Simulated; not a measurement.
# Single-point calculation of TaCuN2

- system: TaCuN2 (R-3m, 4 atoms in the cell)
- method: DFT PBE, scalar-relativistic, plane waves, PAW, spin-polarised

The structure derives from an entry of the Crystallography Open Database.

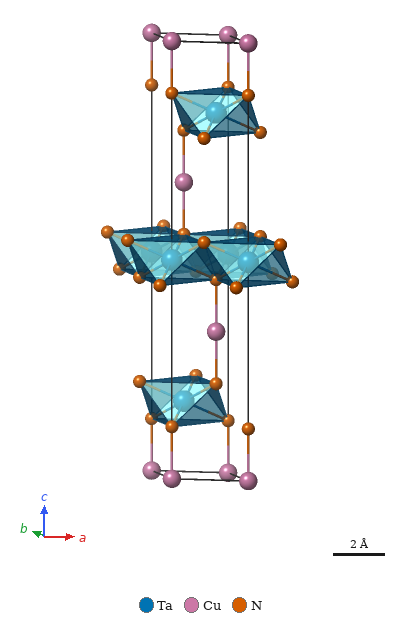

**Figure 1.** The structure (polyhedral view of the cell 3 times as large as that of the calculation, set on its symmetry axes, seen slightly off an axis; polyhedra are completed across the faces of the cell). An atom can appear more than once, as a periodic image.

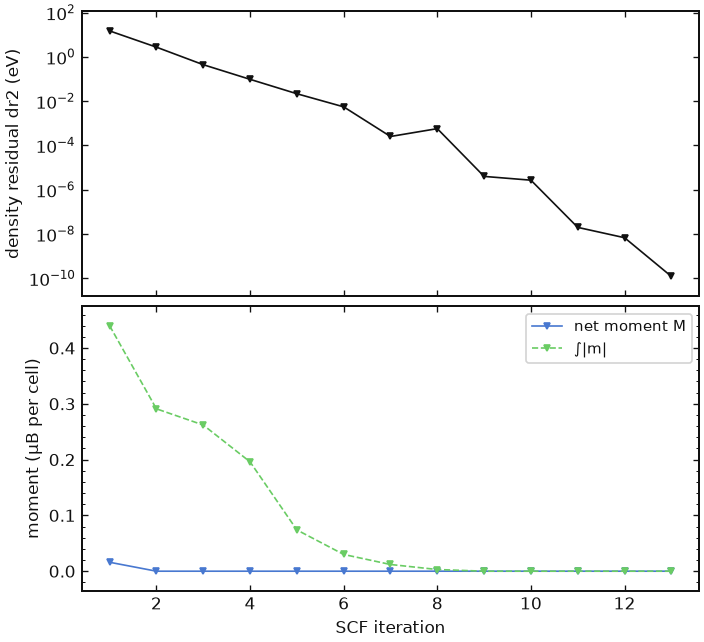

**Figure 2.** Convergence of the self-consistent field: density residual dr2 and magnetic moment against the SCF iteration. The residual comes down, with one marked jump up, by a factor of about 2.5, at step 8. The net moment stays at 0.0 μB per cell, and ∫|m| falls to zero.

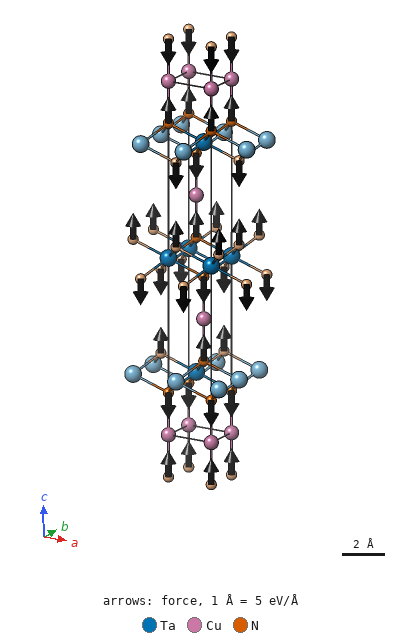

**Figure 3.** Forces on the atoms as black arrows (ball-and-stick view of the cell 3 times as large as that of the calculation, set on its symmetry axes, seen slightly off an axis; neighbours outside the cell are drawn fainter). The largest act on N3, N4 (6.57 eV/Å). Atoms are counted from 1 in the order of the input and aren't labelled in the picture. The geometry is not a stationary point of this energy.

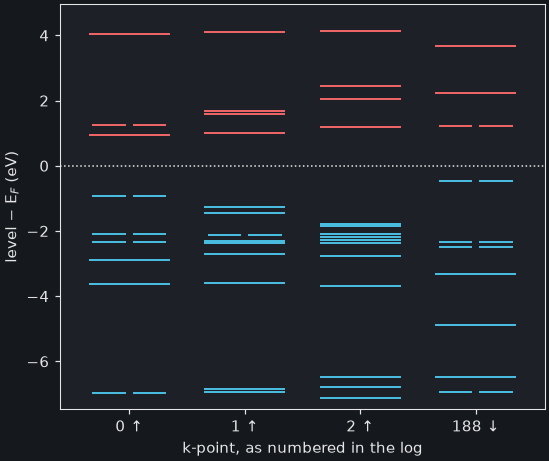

**Figure 4.** Kohn–Sham levels near the Fermi level (dotted) at the few k-points that the log prints; levels within 0.02 eV of each other stand side by side. Among these points the highest filled and lowest empty levels are 1.42 eV apart; the gap on the full mesh, 0.93 eV, has an edge at a point that isn't printed.

The input that produced these results follows, with the program's output.

### The input
```yaml
crystal:
  lattice:
    - [1.5680006827, 0.9052856162, 5.8126690525]
    - [-1.5680006827, 0.9052856162, 5.8126690525]
    - [0.0, -1.8105712325, 5.8126690525]
  atoms:
    - { symbol: Ta, position: [0.5, 0.5, 0.5], spin: 1.0 }
    - { symbol: Cu, position: [0.0, 0.0, 0.0], spin: 1.0 }
    - { symbol: "N", position: [0.119, 0.119, 0.119] }
    - { symbol: "N", position: [0.881, 0.881, 0.881] }
basis:
  ecutwfc: 420
  ecutrho_ratio: 4
kpoints:
  mp_grid: { grid: [12, 12, 12] }
hamiltonian:
  xc: pbe
scf:
  occupations: { method: gaussian, width: 0.05 }
output:
  forces: true
  stress: true
  eigenvalues: true
  populations: true
magnetization:
  spin_polarized: true
```

Launch command:
```bash
dft run input.yaml --threads 4 --pin off --max-ram 9216MiB --backend cpu --events-out ev --progress --plain --runs-dir out
```

### What the program printed
```
basis.fft_grid_basis auto: the FFT boxes are laid along the combinations [[1, 0, -1], [0, 1, -1], [0, 0, 1]] of the cell's own vectors, 3.136, 3.136 and 6.088 Å long. The dense box has 24×24×45 points. Along the cell's own vectors, as sized, it would have 45×45×45, 3.52 times as many. Of the 12 symmetry operations that the crystal satisfies within crystal.symmetry.tolerance (time reversal apart; of a slab, those that keep its plane) the dense box along the cell's own vectors carries 12, and the one as laid loses 8 of those. basis.fft_grid_basis: typed keeps the cell's own vectors: state it where this run's energies or levels are differenced outside the engine with another run's, or held beside a run that keeps those vectors.
Engine: dft, aarch64-unknown-linux-gnu
Pseudopotentials: kind: paw
Pseudopotential: Ta, paw, valence charge 13, recommended cutoff 420 eV (normal), Ta.paw
Pseudopotential: Cu, paw, valence charge 19, recommended cutoff 420 eV (normal), Cu.paw
Pseudopotential: N, paw, valence charge 5, recommended cutoff 420 eV (normal), N.paw
Functional definition: PBE
  parameter kappa = 0.804
  parameter beta = 0.06672455060314922
  exchange = pbe_x(kappa = kappa, mu = beta*pi^2/3)
  correlation = pbe_c(beta = beta)
Crystal: 4 atoms, lattice volume = 49.506 Å³
Basis set: ecut = 420 eV, 973 PW (Γ), FFT grids on a1−a3, a2−a3, a3, exchange–correlation on 48×48×90 points (8 copies of the dense FFT grid, shifted against one another)
Bands: 27, of which v1, the nominal top of the filled ones, is band 21 counted from 1 (20 counted from 0)
Symmetry: 12 space group operations
Space group: R-3m (ITA 166), of the structure as read, at distance tolerance 3.7e-5 Å
Magnetic group: BNS 166.97 (UNI 1327), of the structure as read, at distance tolerance 3.7e-5 Å
k-points: 189 of 1728
Non-local potential: Ta, projectors of the file, l = 0: 3, l = 1: 2, l = 2: 2, l = 3: 1
Non-local potential: Cu, projectors of the file, l = 0: 3, l = 1: 2, l = 2: 3, l = 3: 1
Non-local potential: N, projectors of the file, l = 0: 2, l = 1: 2, l = 2: 1
PAW form: soft (Blöchl's): semilocal exchange-correlation on the pseudo side does not see the compensation charge
PAW one-centre angular grid: Ta, 590 points (default); XC on 64 Gauss nodes
PAW one-centre angular grid: Cu, 590 points (default); XC on 64 Gauss nodes
PAW one-centre angular grid: N, 110 points (default); XC on 64 Gauss nodes
Initial density: superposition of atomic densities (chi_scale 0.1, normalization cell, long waves kept (reshape's long-wave potential 0.09 eV rms))
Starting moments: Σ|m| = 2 μB on 2 of 4 sites
Initial wavefunctions: pseudopotential atomic-orbital guess
Functional: x = pbe(κ = 0.804, μ = 0.2195149727645171), c = pbe(β = 0.06672455060314922)
SCF iter   1: F=—  HF=-17328.561030 eV  |F-HF|=—  |Δ(HF+E_count)|=         —  Δρ=9.82e-2 (↑9.82e-2 ↓7.94e-2)  dr2=1.48e1  dr2_m=3.21e-1  M=0.016 μB ∫|m|=0.440 μB  β_m=0.30  ethr=3.10e-3  ⟨swp⟩=6.0  Hψ=40643  notcnv=0
Mixer restart at iter 1: flushing history
preconditioner: auto → Kerker (q_TF=auto, 2.655 Å⁻¹)  [metal: Δε(μ)=0.017 eV  Ē_g=9.486 eV  σ=0.050 eV  W_gap=0.19  n_scr=16 (ndim 8)  ℏωp=26.9 eV  f_vac=0.000  D(μ)=0.36/eV (n_scr^D=2)]
spin=Collinear: Kerker preconditioning applied to the charge; magnetization (m = ρ↑ − ρ↓) channel mixes plain (no charge-response kernel on spin).
SCF iter   2: F=—  HF=-17326.774035 eV  |F-HF|=—  |Δ(HF+E_count)|=    1.79e0  Δρ=4.04e-2 (↑4.04e-2 ↓4.00e-2)  dr2=2.73e0  dr2_m=1.27e-1  M=0.000 μB ∫|m|=0.291 μB  β_m=0.33  ethr=3.10e-3  ⟨swp⟩=2.1  Hψ=22565  notcnv=0  defer=657
preconditioner: auto → none  [insulator: Δε(μ)=1.283 eV  Ē_g=9.702 eV  σ=0.050 eV  W_gap=1.00  n_scr=16 (ndim 8)  ℏωp=26.9 eV  f_vac=0.000  D(μ)=0.00/eV (n_scr^D=0)  ε∞_Penn≈8.7]
SCF iter   3: F=—  HF=-17325.952283 eV  |F-HF|=—  |Δ(HF+E_count)|=   8.22e-1  Δρ=2.52e-2 (↑2.52e-2 ↓2.37e-2)  dr2=4.41e-1  dr2_m=5.64e-2  M=0.000 μB ∫|m|=0.262 μB  β_m=0.33  ethr=3.10e-3  ⟨swp⟩=2.1  Hψ=19363  notcnv=0  defer=634
SCF iter   4: F=—  HF=-17325.953833 eV  |F-HF|=—  |Δ(HF+E_count)|=   1.55e-3  Δρ=1.32e-2 (↑1.27e-2 ↓1.32e-2)  dr2=9.62e-2  dr2_m=2.31e-2  M=0.000 μB ∫|m|=0.196 μB  β_m=0.53  ethr=1.05e-3  ⟨swp⟩=2.1  Hψ=12769  notcnv=0  defer=634
SCF iter   5: F=—  HF=-17325.998191 eV  |F-HF|=—  |Δ(HF+E_count)|=   4.44e-2  Δρ=6.51e-3 (↑6.51e-3 ↓2.37e-3)  dr2=2.15e-2  dr2_m=3.84e-3  M=0.000 μB ∫|m|=0.074 μB  β_m=0.75  ethr=2.29e-4  ⟨swp⟩=2.3  Hψ=17108  notcnv=0  defer=629
SCF iter   6: F=—  HF=-17326.001093 eV  |F-HF|=—  |Δ(HF+E_count)|=   2.90e-3  Δρ=1.66e-3 (↑1.40e-3 ↓1.66e-3)  dr2=5.50e-3  dr2_m=7.69e-4  M=0.000 μB ∫|m|=0.030 μB  β_m=0.64  ethr=5.13e-5  ⟨swp⟩=2.1  Hψ=16125  notcnv=0  defer=629
SCF iter   7: F=—  HF=-17326.000506 eV  |F-HF|=—  |Δ(HF+E_count)|=   5.87e-4  Δρ=7.59e-4 (↑6.30e-4 ↓7.59e-4)  dr2=2.52e-4  dr2_m=1.57e-4  M=0.000 μB ∫|m|=0.012 μB  β_m=0.64  ethr=1.31e-5  ⟨swp⟩=2.0  Hψ=15040  notcnv=0  defer=629
SCF iter   8: F=—  HF=-17326.000685 eV  |F-HF|=—  |Δ(HF+E_count)|=   1.79e-4  Δρ=8.21e-4 (↑4.90e-4 ↓8.21e-4)  dr2=5.70e-4  dr2_m=1.52e-5  M=0.000 μB ∫|m|=0.003 μB  β_m=0.64  ethr=5.99e-7  ⟨swp⟩=2.0  Hψ=15447  notcnv=0  defer=629
SCF iter   9: F=—  HF=-17326.000647 eV  |F-HF|=—  |Δ(HF+E_count)|=   3.77e-5  Δρ=6.65e-5 (↑6.65e-5 ↓5.62e-5)  dr2=3.97e-6  dr2_m=1.69e-7  M=0.000 μB ∫|m|=0.000 μB  β_m=0.63  ethr=5.99e-7  ⟨swp⟩=2.0  Hψ=13130  notcnv=0  defer=629
SCF iter  10: F=—  HF=-17326.000720 eV  |F-HF|=—  |Δ(HF+E_count)|=   7.31e-5  Δρ=4.56e-5 (↑4.56e-5 ↓4.20e-5)  dr2=2.68e-6  dr2_m=9.54e-9  M=0.000 μB ∫|m|=0.000 μB  β_m=0.55  ethr=9.44e-9  ⟨swp⟩=2.0  Hψ=14563  notcnv=0  defer=629
SCF iter  11: F=—  HF=-17326.000720 eV  |F-HF|=—  |Δ(HF+E_count)|=   2.80e-7  Δρ=4.35e-6 (↑4.11e-6 ↓4.35e-6)  dr2=1.98e-8  dr2_m=1.49e-9  M=0.000 μB ∫|m|=0.000 μB  β_m=0.63  ethr=6.38e-9  ⟨swp⟩=2.0  Hψ=12317  notcnv=0  defer=629
SCF iter  12: F=—  HF=-17326.000720 eV  |F-HF|=—  |Δ(HF+E_count)|=   2.26e-8  Δρ=2.13e-6 (↑1.97e-6 ↓2.13e-6)  dr2=6.76e-9  dr2_m=1.85e-10  M=0.000 μB ∫|m|=0.000 μB  β_m=0.58  ethr=4.71e-11  ⟨swp⟩=2.0  Hψ=15120  notcnv=0  defer=629
SCF iter  13: F=-17326.000720 eV  HF=-17326.000720 eV  |F-HF|=1.46e-11  |Δ(HF+E_count)|=  7.13e-10  Δρ=5.16e-7 (↑2.90e-7 ↓5.16e-7)  dr2=1.21e-10  dr2_m=3.90e-11  M=0.000 μB ∫|m|=0.000 μB  ethr=1.61e-11  ⟨swp⟩=7.5  Hψ=36535  notcnv=0
SCF 1 converged in 13 iterations: F = -17326.000720 eV  dr2 = 1.21e-10
  greatest PAW one-centre occupation: 1.000 electrons in one spin orbital (limit 2), on the Cu atom at site 1 (counted from 0), in its partial waves of l = 0
WARN: the starting moments were not kept: the SCF closed with an absolute magnetisation of 8.6e-6 μB, where they sum to 2 μB in size (2 sites). That is at most 0.1 of that sum. Measured as dr2_m measures the in/out step, that magnetisation stands 1.0e-11 eV from none, at or under the dr2_threshold of 1.0e-7 eV: it is no larger than a step whose dr2_m would equal this threshold. The system may hold no moment; this SCF shows only that its start led to no more than that. To try another start: raise the starting moments (crystal.atoms[].spin, magnetization.per_species, magnetization.initial_magnetization, or on a non-collinear deck that types none of these the spinor_matrix: blocks that start its atoms; where the total moment is fixed, keep their sum and leave initial_magnetization as it is; typed ones take the place of any that the run laid by itself, positive ones on a crystal's lanthanoids without a Hubbard term where scf.initial_density.shell_occupations: [] is typed) or, if the notice of its spin-set hold's release reads "site moments contracting" or "site moments show no strong build", lengthen the hold (scf.mixing.spin_hold: { on: { confirm: 4 } }). Each may lead to a state that holds a moment. A second SCF, from the converged charge density, with the starting moments and any scf.initial_density.shell_occupations laid on it anew, would have followed, and was not run: the deck does not ask for one (magnetization.retry_lost_moments is false, the default). To let it run, set magnetization.retry_lost_moments: true and run the deck again, where that key's refused combinations let it; where memory then withholds it, that run's warning says so.
SCF converged after 13 iterations
Magnetization: 0.0000 μB (21.0000 up, 21.0000 down)
Absolute magnetization: 0.0000 μB (∫|ρ↑−ρ↓|, with the PAW one-centre terms)
Spin contamination: 0.0000 ħ² per cell (⟨S²⟩ above its minimum at these occupations)
Per-site moments (μB) at R_I (Å): [(-5.633252678620382e-7, 0.8218052962742048), (1.999919624105922e-7, 0.8559881763437812), (1.767477272989794e-6, 0.8218052962742053), (1.7674772730359644e-6, 0.8218052962742048)]
Free energy (F): -17326.000720 eV
Harris-Foulkes:  -17326.000720 eV  (|F-HF|=1.46e-11)
Internal energy: -17326.000720 eV  (E = F + TS)
E sigma→0 (E₀):  -17326.000720 eV
Fermi energy:    13.301613 eV
--- Per-component energies (eV) ---
  E_band       = -568.269760
  E_kinetic    = 935.107516
  E_local      = -6069.348642  (includes V_loc(G=0)·N_el)
  E_nonlocal   = 505.317247
  E_hartree    = 2574.907995
  E_xc         = -428.243172
  E_vxc        = -472.256216  (∫ρ·V_xc dr)
  E_paw        = -10322.180593  (= ΣΔE_a)
  E_vpaw       = -616.905528  (= ΣTr[D̂ρ^β])
  E_aug_tail   = 0.000530  (compensation charges beyond the density's cutoff)
  E_ewald      = -4521.561600
  E_smearing   = -0.000000  (= −TS)
  E_closure    = 0.000000  (closes the sum)
  Σ components = -17326.000720   (vs F -17326.000720, Δ=0.00e0)
--- Forces (eV/Å), atoms counted from 1 ---
  atom   1  Ta     0.00000000     0.00000000     0.00000000
  atom   2  Cu     0.00000000     0.00000000     0.00000000
  atom   3  N      0.00000000     0.00000000    -6.56925367
  atom   4  N     -0.00000000    -0.00000000     6.56925367
  max |Σ_I F_I| component: 8.88e-16 eV/Å
--- Stress (GPa, compression-positive) ---
       31.822402       0.000000      -0.000000
        0.000000      31.822402       0.000000
       -0.000000       0.000000       9.305766
  P = ⅓ Tr σ = 24.3169 GPa (243.169 kbar)
--- Band table (eV; the first three rows and the last of 378) ---
  k-point 0 ↑: bands = ["-98.8967", "-56.3956", "-56.2308", "-56.2308", "-55.3268", "-22.0500", "-21.7311", "-21.7311", "-3.9341", "0.1352", "5.6891", "6.3209", "6.3209", "9.6732", "10.4234", "10.9596", "10.9596", "11.1953", "11.1953", "12.3843", "12.3843", "14.2555", "14.5507", "14.5507", "17.3519", "20.7201", "23.2049"]
  k-point 1 ↑: bands = ["-98.8967", "-56.3956", "-56.2312", "-56.2309", "-55.3242", "-22.0418", "-21.7862", "-21.7424", "-3.7619", "-0.0272", "5.8179", "6.3730", "6.4540", "9.6960", "10.6081", "10.9361", "10.9853", "11.1719", "11.1870", "11.8507", "12.0378", "14.3190", "14.8843", "14.9720", "17.4086", "20.5310", "23.1012"]
  k-point 2 ↑: bands = ["-98.8966", "-56.3955", "-56.2323", "-56.2312", "-55.3170", "-22.0197", "-21.9333", "-21.7733", "-3.2870", "-0.4222", "6.1855", "6.5088", "6.8248", "9.6118", "10.5201", "10.9300", "11.0207", "11.1305", "11.1953", "11.4643", "11.5136", "14.4860", "15.3362", "15.7480", "17.4410", "20.0707", "23.0857"]
  k-point 188 ↓: bands = ["-98.8967", "-56.3956", "-56.2308", "-56.2308", "-55.3268", "-22.0504", "-21.7311", "-21.7311", "-3.8724", "-0.0975", "6.3509", "6.3509", "6.8166", "8.4230", "9.9919", "10.8206", "10.8206", "10.9690", "10.9690", "12.8380", "12.8380", "14.5134", "14.5134", "15.5353", "16.9826", "20.4682", "22.4302"]
--- Löwdin populations: 4 sites ---
  site symbol       q [e]    m [muB]
     0     Ta     11.6612    -0.0000
     1     Cu     18.4745    -0.0000
     2      N      5.8464     0.0000
     3      N      5.8464     0.0000
  spilling = 0.004085 (of n_electrons = 42.000000)
```

### File populations.tsv
```
# site	symbol	l	j	q_up	q_dn
# orbitals = lowdin
# n_electrons = 42.000000
# spilling = 0.004085
0	Ta	0_5S	-	0.972179	0.972179
0	Ta	0_6S	-	0.266835	0.266835
0	Ta	1_5P	-	2.987717	2.987717
0	Ta	2_5D	-	1.603876	1.603878
1	Cu	0_3S	-	0.998935	0.998935
1	Cu	0_4S	-	0.373876	0.373876
1	Cu	1_3P	-	2.999436	2.999436
1	Cu	2_3D	-	4.864990	4.864990
2	N	0_2S	-	0.765286	0.765286
2	N	1_2P	-	2.157897	2.157896
3	N	0_2S	-	0.765286	0.765286
3	N	1_2P	-	2.157897	2.157896
```

### Results in brief

```json
{"quantity": "outcome", "value": "converged"}
{"quantity": "space group (tolerance 0.01 Å)", "value": "R-3m (166)"}
{"quantity": "electrons treated", "value": "42"}
{"quantity": "free energy", "value": "−17326.0007 eV"}
{"quantity": "Fermi energy", "value": "13.302 eV"}
{"quantity": "gap on the k-point mesh", "value": "0.93 eV"}
{"quantity": "net moment of the cell", "value": "0.00 μB"}
{"quantity": "integrated absolute moment", "value": "0.00 μB"}
{"quantity": "pressure", "value": "24.32 GPa"}
{"quantity": "largest force (length of the vector)", "value": "6.569 eV/Å"}
{"quantity": "hardware", "value": "4 threads of Arm Neoverse V2, 24 GiB of memory available, shared host"}
{"quantity": "wall time", "value": "9.1 s (CPU time 35 s)"}
{"quantity": "peak memory", "value": "0.65 GiB"}
```

### Notes

The program warns: some starting moments were not kept. Spin–orbit coupling is left out, which matters for Ta.
